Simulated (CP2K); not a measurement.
# SVWN5/cc-pVTZ run of SiS (SMILES [Si-]#[S+])

Aim: the vertical ionisation energy of SiS at SVWN5/cc-pVTZ, from 2 runs. 

The calculation is run with CP2K 2026.2.

11 further runs of the same task are left out: 11 that didn't finish.

**The experiment to reproduce.**

NIST CCCBDB quotes, for the gas: dipole moment 1.73 D.

The results are compared with them further down.

## Step 1: The system as given

The species is SiS (2 atoms), meant as a singlet with charge 0. As SMILES, `[Si-]#[S+]`. The bond length is the measured one.

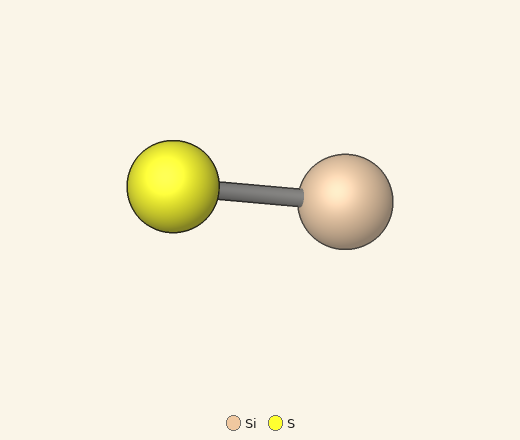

Viewed from a chosen angle; silicon light orange, sulfur yellow.

## Step 2: The energy at SVWN5/cc-pVTZ

The input, calc.inp:

```
&GLOBAL
    PROJECT_NAME calc
    RUN_TYPE ENERGY
    PRINT_LEVEL MEDIUM
&END GLOBAL

&FORCE_EVAL
    METHOD Quickstep
    &DFT
        BASIS_SET_FILE_NAME ./cc_pvtz.basis
        POTENTIAL_FILE_NAME POTENTIAL
        CHARGE 0
        MULTIPLICITY 1
        ! Quickstep
        &QS
            METHOD GAPW
            EPS_DEFAULT 1.0E-10
        &END QS
        &MGRID
            CUTOFF 280
            REL_CUTOFF 50
            NGRIDS 4
        &END MGRID
        ! isolated system
        &POISSON
            PERIODIC NONE
            POISSON_SOLVER MULTIPOLE
        &END POISSON
        &SCF
            SCF_GUESS ATOMIC
            EPS_SCF 1.0E-07
            MAX_SCF 100
            ADDED_MOS 5
            &DIAGONALIZATION
                ALGORITHM STANDARD
            &END DIAGONALIZATION
            &MIXING
                METHOD PULAY_MIXING
                ALPHA 0.2
                NBUFFER 4
            &END MIXING
        &END SCF
        ! functional
        &XC
            &XC_FUNCTIONAL
                &LDA_X
                &END LDA_X
                &LDA_C_VWN
                &END LDA_C_VWN
            &END XC_FUNCTIONAL
        &END XC
        ! extra output
        &PRINT
            &MOMENTS
                PERIODIC F
                REFERENCE COM
                MAX_MOMENT 1
            &END MOMENTS
            &MO ON
                ENERGIES T
                OCCUPATION_NUMBERS T
                NDIGITS 6
                &EACH
                    QS_SCF 0
                &END EACH
                ADD_LAST NUMERIC
            &END MO
            &LOWDIN ON
            &END LOWDIN
            &HIRSHFELD OFF
            &END HIRSHFELD
        &END PRINT
    &END DFT
    &SUBSYS
        ! vacuum box
        &CELL
            ABC [angstrom] 7 7 8.9
            PERIODIC NONE
        &END CELL
        &COORD
            UNIT bohr
            Si     0.0000000     0.0000000     0.0000000
            S      0.0000000     0.0000000     3.6458883
        &END COORD
        &TOPOLOGY
            &CENTER_COORDINATES
            &END CENTER_COORDINATES
        &END TOPOLOGY
        &KIND Si
            BASIS_SET cc-pVTZ
            POTENTIAL ALL
            LEBEDEV_GRID 194
            RADIAL_GRID 100
        &END KIND
        &KIND S
            BASIS_SET cc-pVTZ
            POTENTIAL ALL
            LEBEDEV_GRID 194
            RADIAL_GRID 100
        &END KIND
    &END SUBSYS
&END FORCE_EVAL
```

The run is started by

```console
$ OMP_NUM_THREADS=1 cp2k.psmp -i calc.inp > calc.out 2>&1
```

The log of the run:

```text
CP2K| version string:                                       CP2K version 2026.2
[...]
 GLOBAL| Method name                                                        CP2K
[...]
 GLOBAL| Run type                                                         ENERGY
[...]
 DFT| Spin restricted Kohn-Sham (RKS) calculation                            RKS
 DFT| Multiplicity                                                             1
[...]
 DFT| Charge                                                                   0
[...]
 FUNCTIONAL| LDA_X:
[...]
 FUNCTIONAL| LDA_C_VWN:
[...]
 QS| Method:                                                                GAPW
[...]
 QS| Density cutoff [a.u.]:                                                140.0
[...]
 QS| Relative density cutoff [a.u.]:                                        25.0
[...]
                             - Atoms:                                          2
[...]
                             - Spherical basis functions:                     68
[...]
 Number of electrons:                                                         30
[...]
     1 NoMix/Diag. 0.20E+00    0.3     0.90212729      -685.3424466649 -6.85E+02
[...]
    41 Pulay/Diag. 0.20E+00    0.3     0.00000007      -685.2113306389 -1.82E-07
  *** SCF run converged in    41 steps ***
[...]
  Overlap energy of the core charge distribution:               0.00000012594342
  Self energy of the core charge distribution:               -297.60389937356763
  Core Hamiltonian energy:                                   -390.18012950555925
  Hartree energy:                                              45.14766573354384
  Exchange-correlation energy:                                 -7.47356704848229
[...]
                     Mulliken Population Analysis
 #  Atom  Element  Kind  Atomic population                           Net charge
       1     Si       1         13.859079                              0.140921
       2     S        2         16.140921                             -0.140921
 # Total charge                             30.000000                 -0.000000
[...]
  Dipole moment [Debye]
    X=  0.1094621E-09 Y=  0.1098837E-09 Z= -0.1510376E+01  Total=      1.5103759
 ENERGY| Total FORCE_EVAL ( QS ) energy [hartree]           -685.211330638934442
[...]
```

It took 14 s on 1 thread of Arm Neoverse V1, shared host; peak memory 0.38 GiB.

## Step 3: The doublet cation, same level

The input, qs.inp:

```
&FORCE_EVAL
    METHOD Quickstep
    &DFT
        BASIS_SET_FILE_NAME ./cc_pvtz.basis
        POTENTIAL_FILE_NAME POTENTIAL
        CHARGE 1
        MULTIPLICITY 2
        SPIN_POLARIZED T
        &QS
            METHOD GAPW
            EPS_DEFAULT 1.0E-10
        &END
        &MGRID
            CUTOFF 280
            REL_CUTOFF 50
            NGRIDS 4
        &END
        # isolated system
        &POISSON
            PERIODIC NONE
            POISSON_SOLVER MULTIPOLE
        &END
        # SCF settings
        &SCF
            SCF_GUESS ATOMIC
            EPS_SCF 1.0E-06
            MAX_SCF 40
            &OT ON
                MINIMIZER CG
                PRECONDITIONER FULL_ALL
            &END
            &OUTER_SCF
                EPS_SCF 1.0E-06
                MAX_SCF 8
            &END
        &END
        &XC
            &XC_FUNCTIONAL
                &LDA_X
                &END
                &LDA_C_VWN
                &END
            &END
        &END
        # extra output
        &PRINT
            &MOMENTS
                PERIODIC F
                REFERENCE COM
                MAX_MOMENT 1
            &END
            &MO_CUBES
                NLUMO 1
                NHOMO -1
                WRITE_CUBE F
            &END
            &LOWDIN ON
            &END
            &HIRSHFELD OFF
            &END
        &END
    &END
    &SUBSYS
        # vacuum box
        &CELL
            ABC [angstrom] 7 7 8.9
            PERIODIC NONE
        &END
        &COORD
            UNIT bohr
            Si     0.0000000     0.0000000     0.0000000
            S      0.0000000     0.0000000     3.6458883
        &END
        &TOPOLOGY
            &CENTER_COORDINATES
            &END
        &END
        &KIND Si
            BASIS_SET cc-pVTZ
            POTENTIAL ALL
            LEBEDEV_GRID 194
            RADIAL_GRID 100
        &END
        &KIND S
            BASIS_SET cc-pVTZ
            POTENTIAL ALL
            LEBEDEV_GRID 194
            RADIAL_GRID 100
        &END
    &END
&END

&GLOBAL
    PROJECT qs
    RUN_TYPE ENERGY
    PRINT_LEVEL MEDIUM
&END
```

The run is started by

```console
$ OMP_NUM_THREADS=1 cp2k.psmp -i qs.inp -o qs.out
```

The log of the run:

```text
CP2K| version string:                                       CP2K version 2026.2
[...]
 GLOBAL| Method name                                                        CP2K
[...]
 GLOBAL| Run type                                                         ENERGY
[...]
 DFT| Spin unrestricted (spin-polarized) Kohn-Sham calculation               UKS
 DFT| Multiplicity                                                             2
[...]
 DFT| Charge                                                                   1
[...]
 FUNCTIONAL| LDA_X:
[...]
 FUNCTIONAL| LDA_C_VWN:
[...]
 QS| Method:                                                                GAPW
[...]
 QS| Density cutoff [a.u.]:                                                140.0
[...]
 QS| Relative density cutoff [a.u.]:                                        25.0
[...]
                             - Atoms:                                          2
[...]
                             - Spherical basis functions:                     68
[...]
 Number of electrons:                                                         15
[...]
     1 OT CG       0.15E+00    0.5     0.29409557      -646.2745991649 -6.46E+02
[...]
    13 OT CG       0.13E+00    0.6     0.00000097      -684.8295685389 -4.57E-10
  *** SCF run converged in    13 steps ***
[...]
  Overlap energy of the core charge distribution:               0.00000012594342
  Self energy of the core charge distribution:               -297.60389937356763
  Core Hamiltonian energy:                                   -390.44569944408204
  Hartree energy:                                              45.56903778632884
  Exchange-correlation energy:                                 -7.18938260248097
[...]
                     Mulliken Population Analysis
 #  Atom  Element  Kind  Atomic population (alpha,beta) Net charge  Spin moment
       1     Si       1         6.962311     6.322564     0.715124     0.639747
       2     S        2         8.037689     7.677436     0.284876     0.360253
 # Total charge and spin       15.000000    14.000000     1.000000     1.000000
[...]
  Dipole moment [Debye]
    X= -0.1838779E-03 Y= -0.2289248E-03 Z= -0.3347203E+01  Total=      3.3472031
[...]
 HOMO - LUMO gap [eV] :    0.236548
 ENERGY| Total FORCE_EVAL ( QS ) energy [hartree]           -684.829568538893795
[...]
```

It took 48 s on 1 thread of Arm Neoverse V1, shared host; peak memory 0.33 GiB.

## Step 4: Outcome

Level: SVWN5/cc-pVTZ.

| quantity | value |
| --- | --- |
| singlet SiS: total energy | -685.21133 Eh |
| singlet SiS: dipole moment | 1.51 D |
| singlet SiS: HOMO energy | -6.85 eV |
| singlet SiS: LUMO energy | -3.08 eV |
| singlet SiS: HOMO–LUMO gap | 3.78 eV |
| doublet cation: total energy | -684.82957 Eh |
| doublet cation: HOMO energy (highest over α and β) | -14.17 eV |
| doublet cation: LUMO energy (lowest over α and β) | -13.93 eV |
| doublet cation: ⟨S²⟩ | 0.753 |
| vertical ionisation energy (to the doublet cation) | 10.388 eV |

What this shows: Removing an electron at fixed nuclei costs 10.39 eV (240 kcal/mol). −ε(HOMO) before ionisation, 6.85 eV, is 3.53 eV below this ionisation energy. At SVWN5/cc-pVTZ: Experiment gives 1.73 D for the dipole moment (NIST CCCBDB), so the computed value is 0.22 D (13 %) too low.
